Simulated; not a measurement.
# SrO (Fm-3m): Sb_O, q = +1

Aim: the structure, spin and electronic states of Sb_O in SrO (Fm-3m) with charge +1. The model is a cell of 54 host atoms with 1 O taken out and 1 Sb put in.

Program: an electronic-structure code. Level of theory: plane-wave PAW DFT, r2SCAN; relaxation and single points of a defect supercell at fixed charge in a uniform background. Results are calculated unless marked as measured.

### Step 1. Starting point

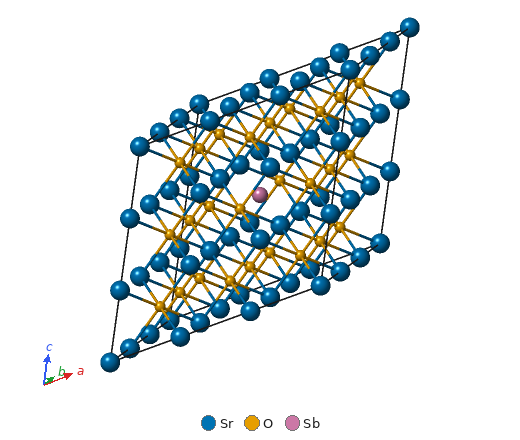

Start, viewed slightly off an axis; strontium blue, oxygen orange, antimony pink. Bonds to atoms that aren't drawn are left out. Some periodic images of atoms are drawn too.

The cell holds 54 atoms: 27 Sr, 26 O and 1 Sb. Cell: a = 10.947 Å, b = 10.947 Å, c = 10.947 Å, α = 60.0°, β = 60.0°, γ = 60.0°. It derives from SrO (space group Fm-3m). Nearest the centre at fractional (0.667, 0.667, 0.333): Sb52 at 0.00 Å, Sr27 at 2.58 Å, Sr33 at 2.58 Å, Sr31 at 2.58 Å, Sr43 at 2.58 Å, Sr45 at 2.58 Å, Sr49 at 2.58 Å, O46 at 3.65 Å. The cell carries charge +1.

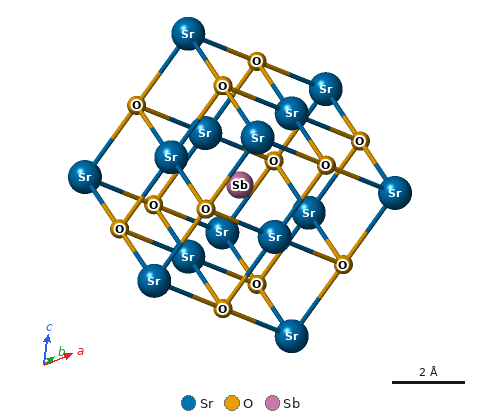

The atoms within 5 Å of the centre.

Known beforehand: the electronic dielectric constant, 3.86, and the static one, 21.43, computed on the host (DFPT, PBEsol, on the r2SCAN cell), and a cell off the functional's own equilibrium shifts the ionic part.

The cell's shortest repeat is 10.9 Å.

The run is spin-polarised, with the moment locked to 2 μB.

### Step 2. Relaxation, r2SCAN

Random displacements of about 0.05 Å break the site symmetry at the start, so that the relaxation can reach a distorted minimum if there is one. Forces are taken at one point at (¼, ¼, ¼). The cell holds 1 electron fewer than the neutral one, with a uniform background that keeps it neutral on the whole. The moment is locked at 2 μB to get this spin state; other moments, where tried, are runs of their own.

File qp1_M2.relax/input.yaml:

```yaml
crystal:
  lattice:
    - [0.0, 7.74040792, 7.74040792]
    - [7.74040792, 0.0, 7.74040792]
    - [7.74040792, 7.74040792, 0.0]
  atoms:
    - { symbol: Sr, position: [0.16666667, 0.16666667, 0.16666667] }
    - { symbol: O, position: [0.0, 0.0, 0.0] }
    - { symbol: Sr, position: [0.16666667, 0.16666667, 0.5] }
    - { symbol: O, position: [0.0, 0.0, 0.33333333] }
    - { symbol: Sr, position: [0.16666667, 0.16666667, 0.83333333] }
    - { symbol: O, position: [0.0, 0.0, 0.66666667] }
    - { symbol: Sr, position: [0.16666667, 0.5, 0.16666667] }
    - { symbol: O, position: [0.0, 0.33333333, 0.0] }
    - { symbol: Sr, position: [0.16666667, 0.5, 0.5] }
    - { symbol: O, position: [0.0, 0.33333333, 0.33333333] }
    - { symbol: Sr, position: [0.16666667, 0.5, 0.83333333] }
    - { symbol: O, position: [0.0, 0.33333333, 0.66666667] }
    - { symbol: Sr, position: [0.16666667, 0.83333333, 0.16666667] }
    - { symbol: O, position: [0.0, 0.66666667, 0.0] }
    - { symbol: Sr, position: [0.16666667, 0.83333333, 0.5] }
    - { symbol: O, position: [0.0, 0.66666667, 0.33333333] }
    - { symbol: Sr, position: [0.16666667, 0.83333333, 0.83333333] }
    - { symbol: O, position: [0.0, 0.66666667, 0.66666667] }
    - { symbol: Sr, position: [0.5, 0.16666667, 0.16666667] }
    - { symbol: O, position: [0.33333333, 0.0, 0.0] }
    - { symbol: Sr, position: [0.5, 0.16666667, 0.5] }
    - { symbol: O, position: [0.33333333, 0.0, 0.33333333] }
    - { symbol: Sr, position: [0.5, 0.16666667, 0.83333333] }
    - { symbol: O, position: [0.33333333, 0.0, 0.66666667] }
    - { symbol: Sr, position: [0.5, 0.5, 0.16666667] }
    - { symbol: O, position: [0.33333333, 0.33333333, 0.0] }
    - { symbol: Sr, position: [0.5, 0.5, 0.5] }
    - { symbol: O, position: [0.33333333, 0.33333333, 0.33333333] }
    - { symbol: Sr, position: [0.5, 0.5, 0.83333333] }
    - { symbol: O, position: [0.33333333, 0.33333333, 0.66666667] }
    - { symbol: Sr, position: [0.5, 0.83333333, 0.16666667] }
    - { symbol: O, position: [0.33333333, 0.66666667, 0.0] }
    - { symbol: Sr, position: [0.5, 0.83333333, 0.5] }
    - { symbol: O, position: [0.33333333, 0.66666667, 0.33333333] }
    - { symbol: Sr, position: [0.5, 0.83333333, 0.83333333] }
    - { symbol: O, position: [0.33333333, 0.66666667, 0.66666667] }
    - { symbol: Sr, position: [0.83333333, 0.16666667, 0.16666667] }
    - { symbol: O, position: [0.66666667, 0.0, 0.0] }
    - { symbol: Sr, position: [0.83333333, 0.16666667, 0.5] }
    - { symbol: O, position: [0.66666667, 0.0, 0.33333333] }
    - { symbol: Sr, position: [0.83333333, 0.16666667, 0.83333333] }
    - { symbol: O, position: [0.66666667, 0.0, 0.66666667] }
    - { symbol: Sr, position: [0.83333333, 0.5, 0.16666667] }
    - { symbol: O, position: [0.66666667, 0.33333333, 0.0] }
    - { symbol: Sr, position: [0.83333333, 0.5, 0.5] }
    - { symbol: O, position: [0.66666667, 0.33333333, 0.33333333] }
    - { symbol: Sr, position: [0.83333333, 0.5, 0.83333333] }
    - { symbol: O, position: [0.66666667, 0.33333333, 0.66666667] }
    - { symbol: Sr, position: [0.83333333, 0.83333333, 0.16666667] }
    - { symbol: O, position: [0.66666667, 0.66666667, 0.0] }
    - { symbol: Sr, position: [0.83333333, 0.83333333, 0.5] }
    - { symbol: Sb, position: [0.66666667, 0.66666667, 0.33333333] }
    - { symbol: Sr, position: [0.83333333, 0.83333333, 0.83333333] }
    - { symbol: O, position: [0.66666667, 0.66666667, 0.66666667] }
  host:
    repeats: [3, 3, 3]
    atoms:
      - { symbol: Sr, position: [0.5, 0.5, 0.5] }
      - { symbol: O, position: [0.0, 0.0, 0.0] }
total_charge: 1
basis:
  ecutwfc: 500
  xc_grid: 2
hamiltonian:
  xc: r2scan
  pseudopotentials: { kind: paw, paw: { folder: soft_1 } }
kpoints:
  mp_grid: { grid: [1, 1, 1], shift: [0.25, 0.25, 0.25] }
magnetization:
  spin_polarized: true
  initial_magnetization: 2
  spin_locking: { lock_magnetization: hard }
scf:
  occupations: { method: fixed }
  max_iter: 60
output:
  forces: true
  charged_corrections:
    epsilon: 3.86
    static_epsilon: 21.43
    defect_position: [0.666667, 0.666667, 0.333333]
relax:
  f_tol: 0.02
  max_steps: 80
  random_displacement: { amplitude: 0.05, seed: 8930 }
checkpoint:
  write: "../qp1_M2.relax.run"
  compress: false
  write_wavefunctions: true
  write_every: 100000
```

Started as:

```
$ dft run input.yaml --threads 4 --pin off --max-ram 15073MiB --backend cpu --events-out ev --progress --plain --runs-dir out
```

Numbers of over 12 decimals in the logs are rounded to 6 here.

The program printed:

```text
[... repeated set-up lines and file paths are left out, and long positions are rounded to six places ...]
Warning: This run holds its total moment fixed (magnetization.spin_locking.lock_magnetization: hard) and mixes its density by anderson or broyden (scf.mixing.algorithm, typed or taken by auto). [...]
Engine: dft, aarch64-unknown-linux-gnu
Pseudopotentials: kind: paw
Pseudopotential: Sr, paw, valence charge 10, recommended cutoff 500 eV (meta_gga), soft_1/Sr.paw
Pseudopotential: O, paw, valence charge 6, recommended cutoff 500 eV (meta_gga), soft_1/O.paw
Pseudopotential: Sb, paw, valence charge 15, recommended cutoff 500 eV (meta_gga), soft_1/Sb.paw
Functional definition: r2SCAN
  parameter k0 = 0.174
  parameter k1 = 0.065
  parameter a1 = 4.9479
  exchange = r2scan_x(k0 = k0, k1 = k1, a1 = a1)
  correlation = r2scan_c
Crystal: 54 atoms, lattice volume = 927.516 Å³
Basis set: ecut = 500 eV, 23505 PW (Γ), exchange–correlation on 160×160×160 points (8 copies of the dense FFT grid, shifted against one another)
Bands: 275, of which v1, the nominal top of the filled ones, is band 220 counted from 1 (219 counted from 0)
Symmetry: 1 space group operations
k-points: 1
Non-local potential: Sr, projectors of the file, l = 0: 3, l = 1: 2, l = 2: 2
Non-local potential: O, projectors of the file, l = 0: 2, l = 1: 2, l = 2: 1
Non-local potential: Sb, projectors of the file, l = 0: 2, l = 1: 2, l = 2: 2, l = 3: 1
PAW form: soft (Blöchl's): semilocal exchange-correlation on the pseudo side does not see the compensation charge
PAW frozen core: Sr, regenerated for the run's functional (the file was generated under x = pbe(κ = 0.804, μ = 0.219515), c = pbe(β = 0.066725))
PAW frozen core: O, regenerated for the run's functional (the file was generated under x = pbe(κ = 0.804, μ = 0.219515), c = pbe(β = 0.066725))
PAW frozen core: Sb, regenerated for the run's functional (the file was generated under x = pbe(κ = 0.804, μ = 0.219515), c = pbe(β = 0.066725))
PAW one-centre angular grid: Sr, 302 points (default); XC on 160 Gauss nodes
PAW one-centre angular grid: O, 302 points (default); XC on 160 Gauss nodes
PAW one-centre angular grid: Sb, 590 points (default); XC on 160 Gauss nodes
Initial density: superposition of atomic densities (chi_scale 0.1, normalization cell, long waves kept (reshape's long-wave potential 0.28 eV rms))
Starting moments: Σ|m| = 2 μB on 54 of 54 sites
Initial wavefunctions: pseudopotential atomic-orbital guess
Functional: x = r2scan, c = r2scan; τ floored in thin density (d = 2e-4 eV/Å³)
SCF iter   1: F=—  HF=-117363.080823 eV  |F-HF|=—  |Δ(HF+E_count)|=         —  Δρ=4.29e-2 (↑3.86e-2 ↓4.29e-2)  dr2=7.02e1  dr2_τ=5.92e-1  dr2_m=1.72e-1  M=2.000 μB ∫|m|=2.105 μB  β_m=1.20  ethr=3.10e-3  ⟨swp⟩=9.0  Hψ=2208  notcnv=0  defer=102
preconditioner: auto → Resta (q_TF=auto, 2.409 Å⁻¹)  ε∞=3.3  [insulator: Δε(μ)=0.088 eV  Ē_g=15.722 eV  n_scr=228 (ndim 8)  ℏωp=23.6 eV  f_vac=0.000  ε∞_Penn≈3.3]
spin=Collinear: Resta preconditioning applied to the charge; magnetization (m = ρ↑ − ρ↓) channel mixes plain (no charge-response kernel on spin).
SCF iter   2: F=—  HF=-117355.859495 eV  |F-HF|=—  |Δ(HF+E_count)|=    7.22e0  Δρ=1.82e-2 (↑1.63e-2 ↓1.82e-2)  dr2=1.27e1  dr2_τ=2.54e-1  dr2_m=3.01e-1  M=2.000 μB ∫|m|=2.409 μB  β_m=1.20  ethr=3.10e-3  ⟨swp⟩=4.0  Hψ=935  notcnv=0  defer=105  κ⁻¹=1.0e0(r=1)
SCF iter   3: F=—  HF=-117356.469375 eV  |F-HF|=—  |Δ(HF+E_count)|=   6.10e-1  Δρ=1.17e-2 (↑1.09e-2 ↓1.17e-2)  dr2=5.42e0  dr2_τ=4.77e-2  dr2_m=8.81e-2  M=2.000 μB ∫|m|=2.396 μB  β_m=1.20  ethr=2.90e-3  ⟨swp⟩=3.5  Hψ=683  notcnv=0  defer=105  κ⁻¹=9.9e-2(r=2)
SCF iter   4: F=—  HF=-117357.449342 eV  |F-HF|=—  |Δ(HF+E_count)|=   9.80e-1  Δρ=7.92e-3 (↑7.92e-3 ↓7.88e-3)  dr2=2.80e0  dr2_τ=1.97e-2  dr2_m=7.96e-3  M=2.000 μB ∫|m|=2.296 μB  β_m=1.20  ethr=1.23e-3  ⟨swp⟩=3.5  Hψ=629  notcnv=0  defer=106  κ⁻¹=1.4e-2(r=3)
SCF iter   5: F=—  HF=-117357.976449 eV  |F-HF|=—  |Δ(HF+E_count)|=   5.27e-1  Δρ=4.29e-3 (↑3.39e-3 ↓4.29e-3)  dr2=4.58e-1  dr2_τ=8.03e-3  dr2_m=1.59e-2  M=2.000 μB ∫|m|=2.205 μB  β_m=1.20  ethr=6.36e-4  ⟨swp⟩=4.5  Hψ=913  notcnv=0  defer=106  κ⁻¹=4.1e-3(r=4)
SCF iter   6: F=—  HF=-117358.033709 eV  |F-HF|=—  |Δ(HF+E_count)|=   5.73e-2  Δρ=1.99e-3 (↑1.74e-3 ↓1.99e-3)  dr2=1.05e-1  dr2_τ=1.53e-3  dr2_m=1.93e-3  M=2.000 μB ∫|m|=2.211 μB  β_m=1.20  ethr=1.04e-4  ⟨swp⟩=4.0  Hψ=777  notcnv=0  defer=106  κ⁻¹=1.4e-3(r=5)
SCF iter   7: F=—  HF=-117358.048111 eV  |F-HF|=—  |Δ(HF+E_count)|=   1.44e-2  Δρ=1.12e-3 (↑1.11e-3 ↓1.12e-3)  dr2=3.32e-2  dr2_τ=5.38e-4  dr2_m=1.09e-4  M=2.000 μB ∫|m|=2.216 μB  β_m=1.20  ethr=2.40e-5  ⟨swp⟩=4.0  Hψ=850  notcnv=0  defer=106  κ⁻¹=2.4e-4(r=6)
SCF iter   8: F=—  HF=-117358.058326 eV  |F-HF|=—  |Δ(HF+E_count)|=   1.02e-2  Δρ=3.86e-4 (↑3.86e-4 ↓3.83e-4)  dr2=4.83e-3  dr2_τ=8.72e-5  dr2_m=1.02e-4  M=2.000 μB ∫|m|=2.217 μB  β_m=1.20  ethr=7.55e-6  ⟨swp⟩=4.0  Hψ=854  notcnv=0  defer=106  κ⁻¹=4.6e-5(r=7)
SCF iter   9: F=—  HF=-117358.061501 eV  |F-HF|=—  |Δ(HF+E_count)|=   3.18e-3  Δρ=1.77e-4 (↑1.58e-4 ↓1.77e-4)  dr2=1.25e-3  dr2_τ=1.71e-5  dr2_m=1.95e-5  M=2.000 μB ∫|m|=2.215 μB  β_m=1.20  ethr=1.10e-6  ⟨swp⟩=2.5  Hψ=737  notcnv=0  defer=106  κ⁻¹=1.4e-5(r=8)
SCF iter  10: F=—  HF=-117358.061685 eV  |F-HF|=—  |Δ(HF+E_count)|=   1.84e-4  Δρ=8.45e-5 (↑8.45e-5 ↓7.99e-5)  dr2=1.22e-4  dr2_τ=3.45e-6  dr2_m=3.54e-6  M=2.000 μB ∫|m|=2.213 μB  β_m=1.20  ethr=2.83e-7  ⟨swp⟩=3.0  Hψ=848  notcnv=0  defer=106  κ⁻¹=1.5e-5(r=8)
SCF iter  11: F=—  HF=-117358.061759 eV  |F-HF|=—  |Δ(HF+E_count)|=   7.42e-5  Δρ=5.57e-5 (↑4.57e-5 ↓5.57e-5)  dr2=5.41e-5  dr2_τ=1.20e-6  dr2_m=2.36e-6  M=2.000 μB ∫|m|=2.213 μB  β_m=1.20  ethr=2.76e-8  ⟨swp⟩=3.0  Hψ=1004  notcnv=0  defer=106  κ⁻¹=1.0e-5(r=8)
SCF iter  12: F=—  HF=-117358.061787 eV  |F-HF|=—  |Δ(HF+E_count)|=   2.74e-5  Δρ=4.46e-5 (↑3.27e-5 ↓4.46e-5)  dr2=3.98e-5  dr2_τ=5.73e-7  dr2_m=1.21e-6  M=2.000 μB ∫|m|=2.214 μB  β_m=1.20  ethr=1.23e-8  ⟨swp⟩=3.0  Hψ=1004  notcnv=0  defer=106  κ⁻¹=1.3e-6(r=8)
SCF iter  13: F=—  HF=-117358.061798 eV  |F-HF|=—  |Δ(HF+E_count)|=   1.14e-5  Δρ=3.26e-5 (↑2.51e-5 ↓3.26e-5)  dr2=2.26e-5  dr2_τ=3.34e-7  dr2_m=5.31e-7  M=2.000 μB ∫|m|=2.214 μB  β_m=1.20  ethr=9.04e-9  ⟨swp⟩=3.0  Hψ=1025  notcnv=0  defer=106  κ⁻¹=6.8e-6(r=8)
SCF iter  14: F=—  HF=-117358.061805 eV  |F-HF|=—  |Δ(HF+E_count)|=   6.64e-6  Δρ=2.05e-5 (↑1.74e-5 ↓2.05e-5)  dr2=8.80e-6  dr2_τ=1.60e-7  dr2_m=1.15e-7  M=2.000 μB ∫|m|=2.214 μB  β_m=1.20  ethr=2.27e-9  ⟨swp⟩=3.0  Hψ=2252  notcnv=0  κ⁻¹=1.4e-5(r=8)
[...]
SCF iter   8: F=—  HF=-117363.783150 eV  |F-HF|=—  |Δ(HF+E_count)|=   1.75e-6  Δρ=9.38e-6 (↑8.21e-6 ↓9.38e-6)  dr2=3.13e-6  dr2_τ=1.91e-8  dr2_m=2.61e-8  M=2.000 μB ∫|m|=2.217 μB  β_m=1.20  ethr=2.00e-9  ⟨swp⟩=3.0  Hψ=919  notcnv=0  defer=102  κ⁻¹=1.6e-6(r=7)
SCF iter   9: F=—  HF=-117363.783150 eV  |F-HF|=—  |Δ(HF+E_count)|=   1.60e-7  Δρ=5.13e-6 (↑4.59e-6 ↓5.13e-6)  dr2=1.27e-6  dr2_τ=2.83e-9  dr2_m=9.88e-9  M=2.000 μB ∫|m|=2.217 μB  β_m=1.20  ethr=7.11e-10  ⟨swp⟩=3.0  Hψ=919  notcnv=0  defer=102  κ⁻¹=9.7e-7(r=8)
SCF iter  10: F=—  HF=-117363.783150 eV  |F-HF|=—  |Δ(HF+E_count)|=   9.66e-8  Δρ=2.78e-6 (↑2.50e-6 ↓2.78e-6)  dr2=3.22e-7  dr2_τ=1.43e-9  dr2_m=9.25e-9  M=2.000 μB ∫|m|=2.217 μB  β_m=1.20  ethr=2.89e-10  ⟨swp⟩=3.0  Hψ=996  notcnv=0  defer=102  κ⁻¹=6.3e-6(r=8)
SCF iter  11: F=—  HF=-117363.783150 eV  |F-HF|=—  |Δ(HF+E_count)|=   1.40e-8  Δρ=2.34e-6 (↑1.81e-6 ↓2.34e-6)  dr2=1.64e-7  dr2_τ=9.22e-10  dr2_m=3.58e-9  M=2.000 μB ∫|m|=2.217 μB  β_m=1.20  ethr=2.27e-11  ⟨swp⟩=5.0  Hψ=1974  notcnv=0  κ⁻¹=4.0e-6(r=8)
SCF iter  12: F=—  HF=-117363.783150 eV  |F-HF|=—  |Δ(HF+E_count)|=   2.97e-8  Δρ=1.43e-6 (↑1.27e-6 ↓1.43e-6)  dr2=5.58e-8  dr2_τ=5.53e-10  dr2_m=1.85e-9  M=2.000 μB ∫|m|=2.217 μB  β_m=1.20  ethr=2.27e-11  ⟨swp⟩=5.0  Hψ=1948  notcnv=0  κ⁻¹=2.7e-5(r=8)
SCF iter  13: F=-117363.783150 eV  HF=-117363.783150 eV  |F-HF|=3.54e-9  |Δ(HF+E_count)|=   2.27e-9  Δρ=6.73e-7 (↑5.77e-7 ↓6.73e-7)  dr2=9.82e-9  dr2_τ=1.76e-10  dr2_m=3.44e-10  M=2.000 μB ∫|m|=2.217 μB  ethr=1.27e-11  ⟨swp⟩=5.0  Hψ=1842  notcnv=0
SCF 6 converged in 13 iterations: F = -117363.783150 eV  dr2 = 9.82e-9
relax step   6: F+E_penalty+E_count = -117363.78314993 eV  Δ(F+E_penalty+E_count) = -1.594e-2 eV  max|allowed force component| = 1.889e-2 eV/Å  Δτ_max = 0.0229 Å  (13 SCF iters, accepted)
NSCF: frozen V_eff on 1 k-points
the band table was solved once a step of the walk had ended and its energy, with any forces and stress, was formed, with the checks that follow a solve (2973 applications of the Hamiltonian). They found nothing against the state; [...]
iter 1 solved again at ethr=2.27e-12 eV; its pass at ethr=3.10e-3 eV (dr2=1.00e-8 eV) is discarded
SCF iter   1: F=—  HF=-117363.783150 eV  |F-HF|=—  |Δ(HF+E_count)|=         —  Δρ=6.73e-7 (↑5.78e-7 ↓6.73e-7)  dr2=9.81e-9  dr2_τ=1.76e-10  dr2_m=3.44e-10  M=2.000 μB ∫|m|=2.217 μB  β_m=1.20  ethr=2.27e-12  ⟨swp⟩=2.0  Hψ=1886  notcnv=0
SCF iter   2: F=-117363.783150 eV  HF=-117363.783150 eV  |F-HF|=1.03e-9  |Δ(HF+E_count)|=   3.16e-9  Δρ=4.65e-7 (↑4.48e-7 ↓4.65e-7)  dr2=6.13e-9  dr2_τ=8.44e-11  dr2_m=5.26e-11  M=2.000 μB ∫|m|=2.217 μB  ethr=2.23e-12  ⟨swp⟩=3.0  Hψ=1241  notcnv=0
SCF 7 converged in 2 iterations: F = -117363.783150 eV  dr2 = 6.13e-9
NSCF: frozen V_eff on 1 k-points
the band table was solved once a step of the walk had ended and its energy, with any forces and stress, was formed, with the checks that follow a solve (1963 applications of the Hamiltonian). They found nothing against the state; [...]
SCF converged after 2 iterations
Stability not checked: this state was not tested for a lower state beside it, because the mixer in use, unlike msr1, does not test its closes by its own steps (another_mixer; see scf.mixing.algorithm and scf.lower_state_search)
Magnetization: 2.0000 μB (221.0000 up, 219.0000 down)
Absolute magnetization: 2.2183 μB (∫|ρ↑−ρ↓|, with the PAW one-centre terms)
Spin contamination: 0.0089 ħ² per cell (⟨S²⟩ above its minimum at these occupations)
Per-site moments (μB) at R_I (Å): [(-9.734310150208187e-5, 1.058231), (0.026492, 0.961518), (-9.743963229475005e-5, 1.058096), [... 51 left out ...]
Free energy (F): -117363.783150 eV
Harris-Foulkes:  -117363.783150 eV  (|F-HF|=1.03e-9)
Internal energy: -117363.783150 eV  (E = F + TS)
E sigma→0 (E₀):  -117363.783150 eV
Fermi energy:    8.937698 (↑ 8.661373, ↓ 8.937698) eV
--- Per-component energies (eV) ---
  E_band       = -1966.256496
  E_kinetic    = 10958.836406
  E_local      = -24961.744763  (includes V_loc(G=0)·N_el)
  E_nonlocal   = 8014.585225
  E_hartree    = 6869.831187
  E_xc         = -6446.893387
  E_vxc        = -7437.449766  (∫ρ·V_xc dr)
  E_paw        = -82063.895300  (= ΣΔE_a)
  E_vpaw       = -2705.007466  (= ΣTr[D̂ρ^β])
  E_aug_tail   = 0.007165  (compensation charges beyond the density's cutoff)
  E_vtau       = 424.854713  (kinetic-family band-sum trace: ∫τ·v_τ [+ j·A + Jᵃ·Aᵃ] dr)
  E_ewald      = -29730.242293
  E_core_change = -4.267390  (= ΣΔE_core)
  E_smearing   = -0.000000  (= −TS)
  E_closure    = 0.000000  (closes the sum)
  E_deformation_potential = 18.964029  (in the stress; not in F)
  Σ components = -117363.783150   (vs F -117363.783150, Δ=0.00e0)
--- Forces (eV/Å), atoms counted from 1 ---
  atom   1  Sr    -0.01212031    -0.01187102    -0.01363968
  atom   2  O     -0.00495258    -0.00408452     0.00242415
  [... 24 atoms left out ...]
  atom  27  Sr     0.00887363     0.00651923     0.00057465
  [... 3 atoms left out ...]
  atom  31  Sr     0.00223356     0.00393204    -0.00225189
  [... 1 atom left out ...]
  atom  33  Sr     0.00078571     0.00596717     0.00692649
  [... 2 atoms left out ...]
  atom  36  O     -0.00283646     0.00251509     0.00010070
  [... 6 atoms left out ...]
  atom  43  Sr    -0.00579777    -0.00645287    -0.00040823
  [... 1 atom left out ...]
  atom  45  Sr    -0.00567569     0.00064146     0.00319345
  [... 2 atoms left out ...]
  atom  48  O      0.00008966    -0.00027864    -0.00220906
  atom  49  Sr     0.00015547     0.00256672    -0.00586120
  [... 2 atoms left out ...]
  atom  52  Sb     0.00097812    -0.00175830    -0.00096366
  [... 1 atom left out ...]
  atom  54  O     -0.00908521    -0.01083156    -0.00220763
  max |Σ_I F_I| component: 2.40e-3 eV/Å
--- Charged-cell corrections in eV (Makov–Payne, q = +1.000 e, ε = 21.430) ---
  F (periodic)     = -117363.783150  (uncorrected; the corrections below are reported, never added to it)
  E_corr1          = +0.099502  (monopole, q²α_M/2εL)
  F Makov-Payne    = -117363.683648  (F + E_corr1; no measured alignment; for a localised charge, not one spread in a band: unchecked)
  no potential alignment in this run, which stands beside a crystal: run the host's input off dft write-host-input, and read the two finished runs by dft place-levels (neither reads a slab, a wire or a sheet, whose cell leaves a vacuum)
--- Band table (eV) ---
  k-point 0 ↑: bands = ["-25.5638", "-25.5328", "-25.5199", "-25.5184", [... 267 left out ...] "15.8979", "15.8989", "15.9794", "16.1249"]
  k-point 0 ↓: bands = ["-25.5491", "-25.5159", "-25.4998", "-25.4986", [... 267 left out ...] "15.9080", "15.9091", "15.9911", "16.1617"]
--- Relaxed structure (6 steps of the walk, 5 accepted, 0 SCFs on fresh bases) ---
  F+E_penalty+E_count = -117363.78314993 eV   max|allowed force component| = 1.889e-2 eV/Å
  atoms:
    - { symbol: Sr, position: [0.166988, 0.166802, 0.167595] }
    - { symbol: O, position: [0.005018, 0.004877, -0.005667] }
    [... 24 atoms left out ...]
    - { symbol: Sr, position: [0.479140, 0.478979, 0.518356] }
    [... 3 atoms left out ...]
    - { symbol: Sr, position: [0.479141, 0.851995, 0.145501] }
    [... 1 atom left out ...]
    - { symbol: Sr, position: [0.481067, 0.854204, 0.521105] }
    [... 2 atoms left out ...]
    - { symbol: O, position: [0.333223, 0.666712, 0.666772] }
    [... 6 atoms left out ...]
    - { symbol: Sr, position: [0.852229, 0.478780, 0.145827] }
    [... 1 atom left out ...]
    - { symbol: Sr, position: [0.854231, 0.481058, 0.521386] }
    [... 2 atoms left out ...]
    - { symbol: O, position: [0.666808, 0.333191, 0.666751] }
    - { symbol: Sr, position: [0.854513, 0.854271, 0.147885] }
    [... 2 atoms left out ...]
    - { symbol: Sb, position: [0.666880, 0.666666, 0.333307] }
    [... 1 atom left out ...]
    - { symbol: O, position: [0.666718, 0.666404, 0.671844] }
```

Wall time 5.8 min (4 threads of Arm Neoverse V2, shared host); peak memory 3.9 GiB.

(Part 1 of 2 ends here.)

[Logs are printed without paths, hosts, clocks, repeated set-up lines and the standing remarks that a program may print on its own settings, such as how far it seeks lower states.]

[Hosts, paths, dates, database ids (printed as entryN), source tags and the programs' standing remarks are cut or masked in the printed files.]

[A defect's name tells the site on which it was built; relaxed atoms can leave that site.]

[For some hosts the program warned that the k-mesh of the response run may be too coarse for force constants and the static dielectric constant; such warnings are not shown here.]
